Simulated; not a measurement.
# From density of states to photoemission: ZnO

Zincite (ZnO) in the hexagonal space group P6₃mc, with a = 3.249 Å and c = 5.206 Å. A PBE+U calculation by the program (a plane-wave cutoff of 420 eV and 12 × 12 × 6 k-points); the density of states was taken on 18 × 18 × 10 k-points. An effective U acts on Zn d (6 eV). Each shell's density of states is weighted with its atomic cross section and broadened (Gaussian of 0.1 eV, Lorentzian of 0.1 eV).

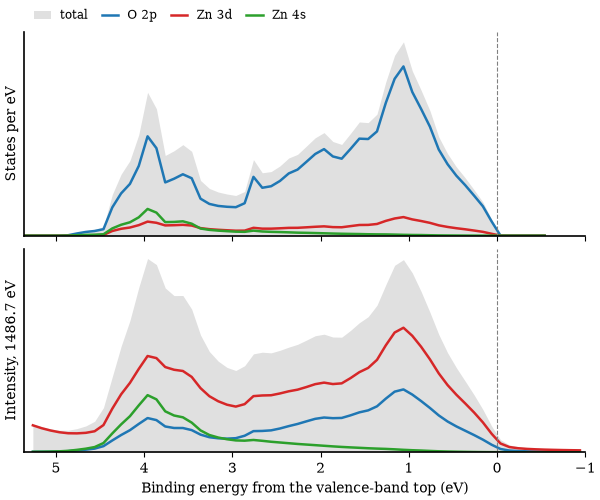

Of the filled states in the plot 80 % are O 2p, but they give 25 % of the intensity that these states yield at 1486.7 eV, since their cross section per electron is small. In the plot the spectrum peaks at 1.1 eV (Zn 3d, 64 %) and 4.0 eV (Zn 3d, 49 %). Other strong lines lie outside the plot: Zn 3d at 6.9 eV and O 2s at 16.9 eV. Measured levels of such inner shells lie deeper.

The levels are Kohn–Sham ones, so measured peaks can lie elsewhere, and satellites and background are missing.

Cost of the run (SCF and DOS, PBE+U, ZnO, 4 atoms, k-mesh 12×12×6, cutoff 420 eV, dense mesh 18×18×10): 11 s of wall time on 4 threads of AMD EPYC 7R43 (Zen 3), shared host.
